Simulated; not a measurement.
# GaN: Seebeck coefficient of holes by LDA and r²SCAN

GaN, cubic, space group Fm3̄m (No. 225), a = 4.181 Å. The same cell, computed in the unnamed code with LDA and r²SCAN; rigid bands, constant relaxation time.

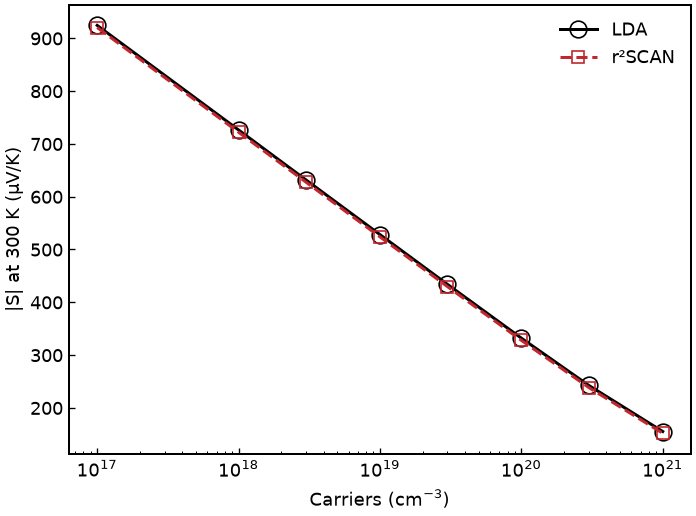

| functional | gap (eV) | |S| at 10²⁰ cm⁻³ (µV/K) |
| --- | --- | --- |
| LDA | 0.59 | 332 |
| r²SCAN | 1.34 | 328 |

The gap ranges from 0.59 to 1.34 eV, but |S| of holes at 10²⁰ cm⁻³ differs by only 4 µV/K: with one kind of carrier S depends on the shape of its own band edge, not on the gap. GaN normally takes another structure (P6₃mc).

Wall times in the study that this comes from, which may hold more runs than are used here (unnamed code, GaN, 2 atoms), all on 2 threads of Intel Xeon 6975P-C (Granite Rapids), shared host:

| run | level | k-mesh | cutoff | dense mesh | runs | wall time |
| --- | --- | --- | --- | --- | --- | --- |
| SCF | LDA | 8×8×8 | 420 eV | – | 1 | 0.33 s |
| cell relaxation | LDA | 8×8×8 | 420 eV | – | 1 | 1.3 s |
| cell relaxation | LDA | 12×12×12 | 420 eV | – | 1 | 1.7 s |
| cell relaxation | LDA | 14×14×14 | 420 eV | – | 3 | 1.1 to 1.3 s each |
| SCF, dense-mesh levels and bands, from a saved state | LDA | 14×14×14 | 420 eV | 24×24×24 | 1 | 1.9 s |
| SCF and states at listed k-points, from a saved state | LDA | 14×14×14 | 420 eV | – | 3 | 0.75 to 0.97 s each |
| SCF | r2SCAN | 14×14×14 | 500 eV | – | 1 | 1.4 s |
| SCF, dense-mesh levels and bands, from a saved state | r2SCAN | 14×14×14 | 500 eV | 24×24×24 | 1 | 2.9 s |
| SCF and states at listed k-points, from a saved state | r2SCAN | 14×14×14 | 500 eV | – | 3 | 1 to 1.4 s each |
